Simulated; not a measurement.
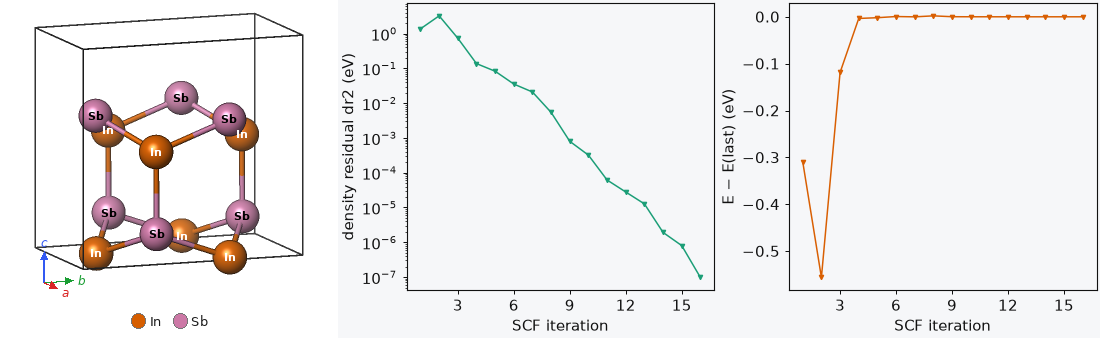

Beside the plot: the structure in its conventional cell.

The plot shows the SCF iterations of a calculation: density residual dr2, Harris–Foulkes energy less its last value. The starting density is a sum of atomic densities corrected by a trained network.

- system: InSb (Cmc2_1, 4 atoms in the cell)
- method: DFT PBE, scalar-relativistic, plane waves, PAW; cutoff 420 eV, 1×1×1 k-mesh, Gaussian smearing of 0.1 eV

Did the calculation converge?

Answer. The run converged; it took 16 iterations. The residual comes down, with one marked jump up, by a factor of about 2, at step 2.

What is the residual at the start and at the end?

Answer. It starts near 1 and ends near 10⁻⁷ eV.

Cost: the PBE single point behind this (4 atoms in its input) took 2.3 s of wall time on one thread of Intel Xeon at 2.7 GHz, with a peak memory of 0.35 GiB. The host was shared with other jobs. The program was a development build.
